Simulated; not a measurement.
# AlSiH3 (triplet): B3LYP, BHLYP, CAM-B3LYP over a scan of the distance Al1–H4 along a hydrogen transfer, cc-pVDZ

How well do these functionals follow the top wave-function level for AlSiH3 (triplet) over a scan of the distance Al1–H4 along a hydrogen transfer?

The runs use an electronic-structure code, Gaussian basis; cc-pVDZ, all electrons in the functionals.

To be run: B3LYP, BHLYP, CAM-B3LYP, at 1.475 Å; 1.586 Å; 1.654 Å; 1.722 Å; 1.791 Å; 1.859 Å; 1.927 Å; 1.996 Å; 2.064 Å.

15 further runs of the same task are left out: 9 for a known fault of the program, 1 for a mislabelled method, 5 that didn't finish.

## (1) The geometry

The geometry derives from fragments relaxed apart (PBE0/def2-TZVP) and kept rigid, so it is no stationary point. A hydrogen atom is moved between rigid fragments.

5 atoms, charge 0, spin multiplicity 3.

Atoms are counted from 1 here; the program's logs count them from 0.

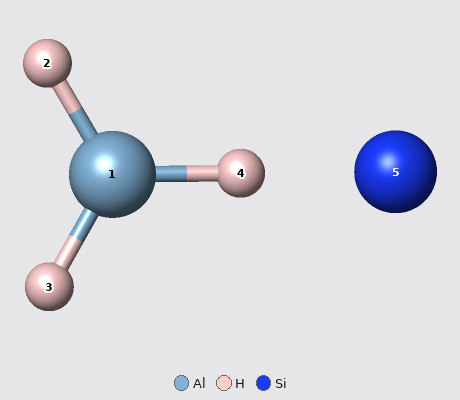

The structure; aluminium light blue, hydrogen pink, silicon blue; atoms are numbered from 1 in the order of the file.

No dispersion term is added. B3LYP takes the VWN-RPA correlation.

The geometry shown and the zero of energy belong to the point 1.586 Å. The yardstick, UCCSDT(Q), and other wave-function levels (R restricted, U unrestricted, valence and pair active spaces) come from earlier runs.

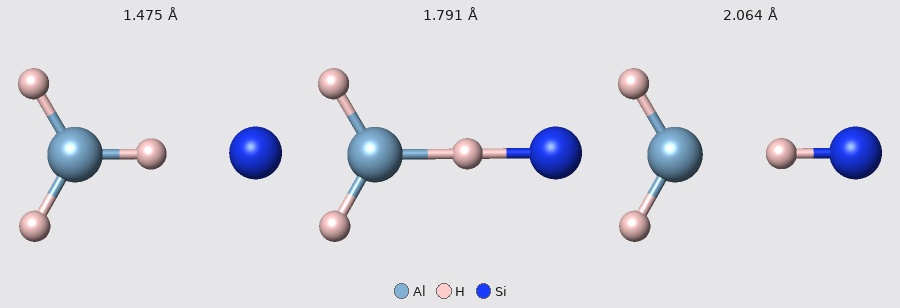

Three points of the scan; sticks are drawn by distance.

## (2) B3LYP, 1.475 Å

in.yaml reads:

```yaml
crystal:
  periodic: [false, false, false]
  atoms:
    - {symbol: Al, position_ang: [-1.692174, 0.000000, 0.000000]}
    - {symbol: H, position_ang: [-2.485098, 1.373384, 0.000000]}
    - {symbol: H, position_ang: [-2.485098, -1.373384, 0.000000]}
    - {symbol: H, position_ang: [-0.217174, 0.000000, 0.000000]}
    - {symbol: Si, position_ang: [1.811826, 0.000000, 0.000000]}
basis:
  gaussian: {orbitals: cc-pVDZ}
magnetization: {spin_polarized: true, initial_magnetization: 2}
hamiltonian: {xc: {name: B3LYP}}
```

The run is started by

```console
> dft run in.yaml --threads 1 --pin off --events-out ev --progress --plain --max-ram 2393MiB
```

Log (excerpt; [...] marks lines left out):

```text
Functional definition: B3LYP
  name "B3LYP"
  cite "Stephens, Devlin, Chabalowski & Frisch, J. Phys. Chem. 98, 11623 (1994) doi:10.1021/j100096a001"
  cite "Becke, Phys. Rev. A 38, 3098 (1988) doi:10.1103/PhysRevA.38.3098"
  cite "Lee, Yang & Parr, Phys. Rev. B 37, 785 (1988) doi:10.1103/PhysRevB.37.785"
  cite "Vosko, Wilk & Nusair, Can. J. Phys. 58, 1200 (1980) doi:10.1139/p80-159"
[...]
493 factors; integrals over basis functions are off by at most 1.7e-3 eV
[...]
mean field -14520.50242383 eV, -533.6186217257 hartree, gradient 1.3e-5 eV, S^2 2.004441; 3 other end points of the search recorded, 0 dependent functions left out
reference -14520.50266062 eV, -533.6186304277 hartree; 16, 14 occupied and 35, 37 virtual orbitals, 493 factors
Total energy: -14520.50266062 eV, -533.6186304277 hartree
```

Wall time 2.3 s (1 thread of Arm Neoverse V1, shared host).

From the report: ⟨S²⟩ of the determinant 2.004 (pure triplet: 2.00).

## (3) B3LYP, 1.586 Å

in.yaml reads:

```yaml
crystal:
  periodic: [false, false, false]
  atoms:
    - {symbol: Al, position_ang: [-1.694098, 0.000000, 0.000000]}
    - {symbol: H, position_ang: [-2.487021, 1.373384, 0.000000]}
    - {symbol: H, position_ang: [-2.487021, -1.373384, 0.000000]}
    - {symbol: H, position_ang: [-0.108250, 0.000000, 0.000000]}
    - {symbol: Si, position_ang: [1.809902, 0.000000, 0.000000]}
basis:
  gaussian: {orbitals: cc-pVDZ}
magnetization: {spin_polarized: true, initial_magnetization: 2}
hamiltonian: {xc: {name: B3LYP}}
```

Launched as before.

Log (excerpt; [...] marks lines left out):

```text
Functional definition: B3LYP
  name "B3LYP"
  cite "Stephens, Devlin, Chabalowski & Frisch, J. Phys. Chem. 98, 11623 (1994) doi:10.1021/j100096a001"
  cite "Becke, Phys. Rev. A 38, 3098 (1988) doi:10.1103/PhysRevA.38.3098"
  cite "Lee, Yang & Parr, Phys. Rev. B 37, 785 (1988) doi:10.1103/PhysRevB.37.785"
  cite "Vosko, Wilk & Nusair, Can. J. Phys. 58, 1200 (1980) doi:10.1139/p80-159"
[...]
495 factors; integrals over basis functions are off by at most 1.8e-3 eV
[...]
mean field -14520.67476874 eV, -533.6249552842 hartree, gradient 2.3e-5 eV, S^2 2.004684; 1 other end points of the search recorded, 0 dependent functions left out
reference -14520.67500570 eV, -533.6249639925 hartree; 16, 14 occupied and 35, 37 virtual orbitals, 495 factors
Total energy: -14520.67500570 eV, -533.6249639925 hartree
```

It took 2.1 s on 1 thread of Arm Neoverse V1, shared host.

From the report: ⟨S²⟩ of the determinant 2.005 (pure triplet: 2.00).

## (4) B3LYP, 1.654 Å

in.yaml reads:

```yaml
crystal:
  periodic: [false, false, false]
  atoms:
    - {symbol: Al, position_ang: [-1.695280, 0.000000, 0.000000]}
    - {symbol: H, position_ang: [-2.488204, 1.373384, 0.000000]}
    - {symbol: H, position_ang: [-2.488204, -1.373384, 0.000000]}
    - {symbol: H, position_ang: [-0.041280, 0.000000, 0.000000]}
    - {symbol: Si, position_ang: [1.808720, 0.000000, 0.000000]}
basis:
  gaussian: {orbitals: cc-pVDZ}
magnetization: {spin_polarized: true, initial_magnetization: 2}
hamiltonian: {xc: {name: B3LYP}}
```

Launched as before.

Log (excerpt; [...] marks lines left out):

```text
Functional definition: B3LYP
  name "B3LYP"
  cite "Stephens, Devlin, Chabalowski & Frisch, J. Phys. Chem. 98, 11623 (1994) doi:10.1021/j100096a001"
  cite "Becke, Phys. Rev. A 38, 3098 (1988) doi:10.1103/PhysRevA.38.3098"
  cite "Lee, Yang & Parr, Phys. Rev. B 37, 785 (1988) doi:10.1103/PhysRevB.37.785"
  cite "Vosko, Wilk & Nusair, Can. J. Phys. 58, 1200 (1980) doi:10.1139/p80-159"
[...]
495 factors; integrals over basis functions are off by at most 1.8e-3 eV
[...]
mean field -14520.69544215 eV, -533.6257150183 hartree, gradient 2.9e-5 eV, S^2 2.004829; 1 other end points of the search recorded, 0 dependent functions left out
reference -14520.69567876 eV, -533.6257237135 hartree; 16, 14 occupied and 35, 37 virtual orbitals, 495 factors
Total energy: -14520.69567876 eV, -533.6257237135 hartree
```

Run time: 2.2 s. Hardware: 1 thread of Arm Neoverse V1, shared host.

From the report: ⟨S²⟩ of the determinant 2.005 (pure triplet: 2.00).

From 1.586 Å: -2.0 kJ/mol.

## (5) B3LYP, 1.722 Å

in.yaml reads:

```yaml
crystal:
  periodic: [false, false, false]
  atoms:
    - {symbol: Al, position_ang: [-1.696460, 0.000000, 0.000000]}
    - {symbol: H, position_ang: [-2.489384, 1.373384, 0.000000]}
    - {symbol: H, position_ang: [-2.489384, -1.373384, 0.000000]}
    - {symbol: H, position_ang: [0.025540, 0.000000, 0.000000]}
    - {symbol: Si, position_ang: [1.807540, 0.000000, 0.000000]}
basis:
  gaussian: {orbitals: cc-pVDZ}
magnetization: {spin_polarized: true, initial_magnetization: 2}
hamiltonian: {xc: {name: B3LYP}}
```

Launched as before.

Log (excerpt; [...] marks lines left out):

```text
Functional definition: B3LYP
  name "B3LYP"
  cite "Stephens, Devlin, Chabalowski & Frisch, J. Phys. Chem. 98, 11623 (1994) doi:10.1021/j100096a001"
  cite "Becke, Phys. Rev. A 38, 3098 (1988) doi:10.1103/PhysRevA.38.3098"
  cite "Lee, Yang & Parr, Phys. Rev. B 37, 785 (1988) doi:10.1103/PhysRevB.37.785"
  cite "Vosko, Wilk & Nusair, Can. J. Phys. 58, 1200 (1980) doi:10.1139/p80-159"
[...]
495 factors; integrals over basis functions are off by at most 1.7e-3 eV
[...]
mean field -14520.66562038 eV, -533.6246190884 hartree, gradient 3.7e-5 eV, S^2 2.004967; 1 other end points of the search recorded, 0 dependent functions left out
reference -14520.66585611 eV, -533.6246277513 hartree; 16, 14 occupied and 35, 37 virtual orbitals, 495 factors
Total energy: -14520.66585611 eV, -533.6246277513 hartree
```

Wall time 2.1 s (1 thread of Arm Neoverse V1, shared host).

From the report: ⟨S²⟩ of the determinant 2.005 (pure triplet: 2.00).

From 1.586 Å: +0.9 kJ/mol.

## (6) B3LYP, 1.791 Å

in.yaml reads:

```yaml
crystal:
  periodic: [false, false, false]
  atoms:
    - {symbol: Al, position_ang: [-1.697657, 0.000000, 0.000000]}
    - {symbol: H, position_ang: [-2.490581, 1.373384, 0.000000]}
    - {symbol: H, position_ang: [-2.490581, -1.373384, 0.000000]}
    - {symbol: H, position_ang: [0.093343, 0.000000, 0.000000]}
    - {symbol: Si, position_ang: [1.806343, 0.000000, 0.000000]}
basis:
  gaussian: {orbitals: cc-pVDZ}
magnetization: {spin_polarized: true, initial_magnetization: 2}
hamiltonian: {xc: {name: B3LYP}}
```

Same command.

Log (excerpt; [...] marks lines left out):

```text
Functional definition: B3LYP
  name "B3LYP"
  cite "Stephens, Devlin, Chabalowski & Frisch, J. Phys. Chem. 98, 11623 (1994) doi:10.1021/j100096a001"
  cite "Becke, Phys. Rev. A 38, 3098 (1988) doi:10.1103/PhysRevA.38.3098"
  cite "Lee, Yang & Parr, Phys. Rev. B 37, 785 (1988) doi:10.1103/PhysRevB.37.785"
  cite "Vosko, Wilk & Nusair, Can. J. Phys. 58, 1200 (1980) doi:10.1139/p80-159"
[...]
495 factors; integrals over basis functions are off by at most 1.6e-3 eV
[...]
mean field -14520.59050368 eV, -533.6218586003 hartree, gradient 4.1e-5 eV, S^2 2.005100; 3 other end points of the search recorded, 0 dependent functions left out
reference -14520.59073810 eV, -533.6218672154 hartree; 16, 14 occupied and 35, 37 virtual orbitals, 495 factors
Total energy: -14520.59073810 eV, -533.6218672154 hartree
```

It took 2.4 s on 1 thread of Arm Neoverse V1, shared host.

From the report: ⟨S²⟩ of the determinant 2.005 (pure triplet: 2.00).

From 1.586 Å: +8.1 kJ/mol.

## (7) B3LYP, 1.859 Å

in.yaml reads:

```yaml
crystal:
  periodic: [false, false, false]
  atoms:
    - {symbol: Al, position_ang: [-1.698837, 0.000000, 0.000000]}
    - {symbol: H, position_ang: [-2.491761, 1.373384, 0.000000]}
    - {symbol: H, position_ang: [-2.491761, -1.373384, 0.000000]}
    - {symbol: H, position_ang: [0.160163, 0.000000, 0.000000]}
    - {symbol: Si, position_ang: [1.805163, 0.000000, 0.000000]}
basis:
  gaussian: {orbitals: cc-pVDZ}
magnetization: {spin_polarized: true, initial_magnetization: 2}
hamiltonian: {xc: {name: B3LYP}}
```

The command is unchanged.

Log (excerpt; [...] marks lines left out):

```text
Functional definition: B3LYP
  name "B3LYP"
  cite "Stephens, Devlin, Chabalowski & Frisch, J. Phys. Chem. 98, 11623 (1994) doi:10.1021/j100096a001"
  cite "Becke, Phys. Rev. A 38, 3098 (1988) doi:10.1103/PhysRevA.38.3098"
  cite "Lee, Yang & Parr, Phys. Rev. B 37, 785 (1988) doi:10.1103/PhysRevB.37.785"
  cite "Vosko, Wilk & Nusair, Can. J. Phys. 58, 1200 (1980) doi:10.1139/p80-159"
[...]
495 factors; integrals over basis functions are off by at most 1.4e-3 eV
[...]
mean field -14520.47422804 eV, -533.6175855497 hartree, gradient 8.3e-6 eV, S^2 2.005232; 6 other end points of the search recorded, 0 dependent functions left out
reference -14520.47446114 eV, -533.6175941157 hartree; 16, 14 occupied and 35, 37 virtual orbitals, 495 factors
Total energy: -14520.47446114 eV, -533.6175941157 hartree
```

It took 5.5 s on 1 thread of Arm Neoverse V1, shared host.

From the report: ⟨S²⟩ of the determinant 2.005 (pure triplet: 2.00).

From 1.586 Å: +19.3 kJ/mol.

## (8) B3LYP, 1.927 Å

in.yaml reads:

```yaml
crystal:
  periodic: [false, false, false]
  atoms:
    - {symbol: Al, position_ang: [-1.700017, 0.000000, 0.000000]}
    - {symbol: H, position_ang: [-2.492941, 1.373384, 0.000000]}
    - {symbol: H, position_ang: [-2.492941, -1.373384, 0.000000]}
    - {symbol: H, position_ang: [0.226983, 0.000000, 0.000000]}
    - {symbol: Si, position_ang: [1.803983, 0.000000, 0.000000]}
basis:
  gaussian: {orbitals: cc-pVDZ}
magnetization: {spin_polarized: true, initial_magnetization: 2}
hamiltonian: {xc: {name: B3LYP}}
```

The command is unchanged.

Log (excerpt; [...] marks lines left out):

```text
Functional definition: B3LYP
  name "B3LYP"
  cite "Stephens, Devlin, Chabalowski & Frisch, J. Phys. Chem. 98, 11623 (1994) doi:10.1021/j100096a001"
  cite "Becke, Phys. Rev. A 38, 3098 (1988) doi:10.1103/PhysRevA.38.3098"
  cite "Lee, Yang & Parr, Phys. Rev. B 37, 785 (1988) doi:10.1103/PhysRevB.37.785"
  cite "Vosko, Wilk & Nusair, Can. J. Phys. 58, 1200 (1980) doi:10.1139/p80-159"
[...]
495 factors; integrals over basis functions are off by at most 1.2e-3 eV
[...]
mean field -14520.31312016 eV, -533.6116649441 hartree, gradient 4.3e-5 eV, S^2 2.005371; 8 other end points of the search recorded, 0 dependent functions left out
reference -14520.31335219 eV, -533.6116734711 hartree; 16, 14 occupied and 35, 37 virtual orbitals, 495 factors
Total energy: -14520.31335219 eV, -533.6116734711 hartree
```

It took 5.5 s on 1 thread of Arm Neoverse V1, shared host.

From the report: ⟨S²⟩ of the determinant 2.005 (pure triplet: 2.00).

From 1.586 Å: +34.9 kJ/mol.

## (9) B3LYP, 1.996 Å

in.yaml reads:

```yaml
crystal:
  periodic: [false, false, false]
  atoms:
    - {symbol: Al, position_ang: [-1.701214, 0.000000, 0.000000]}
    - {symbol: H, position_ang: [-2.494138, 1.373384, 0.000000]}
    - {symbol: H, position_ang: [-2.494138, -1.373384, 0.000000]}
    - {symbol: H, position_ang: [0.294786, 0.000000, 0.000000]}
    - {symbol: Si, position_ang: [1.802786, 0.000000, 0.000000]}
basis:
  gaussian: {orbitals: cc-pVDZ}
magnetization: {spin_polarized: true, initial_magnetization: 2}
hamiltonian: {xc: {name: B3LYP}}
```

Same command.

Log (excerpt; [...] marks lines left out):

```text
Functional definition: B3LYP
  name "B3LYP"
  cite "Stephens, Devlin, Chabalowski & Frisch, J. Phys. Chem. 98, 11623 (1994) doi:10.1021/j100096a001"
  cite "Becke, Phys. Rev. A 38, 3098 (1988) doi:10.1103/PhysRevA.38.3098"
  cite "Lee, Yang & Parr, Phys. Rev. B 37, 785 (1988) doi:10.1103/PhysRevB.37.785"
  cite "Vosko, Wilk & Nusair, Can. J. Phys. 58, 1200 (1980) doi:10.1139/p80-159"
[...]
495 factors; integrals over basis functions are off by at most 1.4e-3 eV
[...]
mean field -14520.09534614 eV, -533.6036618966 hartree, gradient 3.7e-6 eV, S^2 2.005533; 13 other end points of the search recorded, 0 dependent functions left out
reference -14520.09557751 eV, -533.6036703993 hartree; 16, 14 occupied and 35, 37 virtual orbitals, 495 factors
Total energy: -14520.09557751 eV, -533.6036703993 hartree
```

It took 10 s on 1 thread of Arm Neoverse V1, shared host.

From the report: ⟨S²⟩ of the determinant 2.006 (pure triplet: 2.00).

From 1.586 Å: +55.9 kJ/mol.

## (10) B3LYP, 2.064 Å

in.yaml reads:

```yaml
crystal:
  periodic: [false, false, false]
  atoms:
    - {symbol: Al, position_ang: [-1.702394, 0.000000, 0.000000]}
    - {symbol: H, position_ang: [-2.495318, 1.373384, 0.000000]}
    - {symbol: H, position_ang: [-2.495318, -1.373384, 0.000000]}
    - {symbol: H, position_ang: [0.361606, 0.000000, 0.000000]}
    - {symbol: Si, position_ang: [1.801606, 0.000000, 0.000000]}
basis:
  gaussian: {orbitals: cc-pVDZ}
magnetization: {spin_polarized: true, initial_magnetization: 2}
hamiltonian: {xc: {name: B3LYP}}
```

Same command.

Log (excerpt; [...] marks lines left out):

```text
Functional definition: B3LYP
  name "B3LYP"
  cite "Stephens, Devlin, Chabalowski & Frisch, J. Phys. Chem. 98, 11623 (1994) doi:10.1021/j100096a001"
  cite "Becke, Phys. Rev. A 38, 3098 (1988) doi:10.1103/PhysRevA.38.3098"
  cite "Lee, Yang & Parr, Phys. Rev. B 37, 785 (1988) doi:10.1103/PhysRevB.37.785"
  cite "Vosko, Wilk & Nusair, Can. J. Phys. 58, 1200 (1980) doi:10.1139/p80-159"
[...]
495 factors; integrals over basis functions are off by at most 1.0e-3 eV
[...]
mean field -14519.81270043 eV, -533.5932748582 hartree, gradient 7.6e-6 eV, S^2 2.005728; 13 other end points of the search recorded, 0 dependent functions left out
reference -14519.81293148 eV, -533.5932833493 hartree; 16, 14 occupied and 35, 37 virtual orbitals, 495 factors
Total energy: -14519.81293148 eV, -533.5932833493 hartree
```

Wall time 11 s (1 thread of Arm Neoverse V1, shared host).

From the report: ⟨S²⟩ of the determinant 2.006 (pure triplet: 2.00).

From 1.586 Å: +83.2 kJ/mol.

(Part 1 of 3 ends here.)
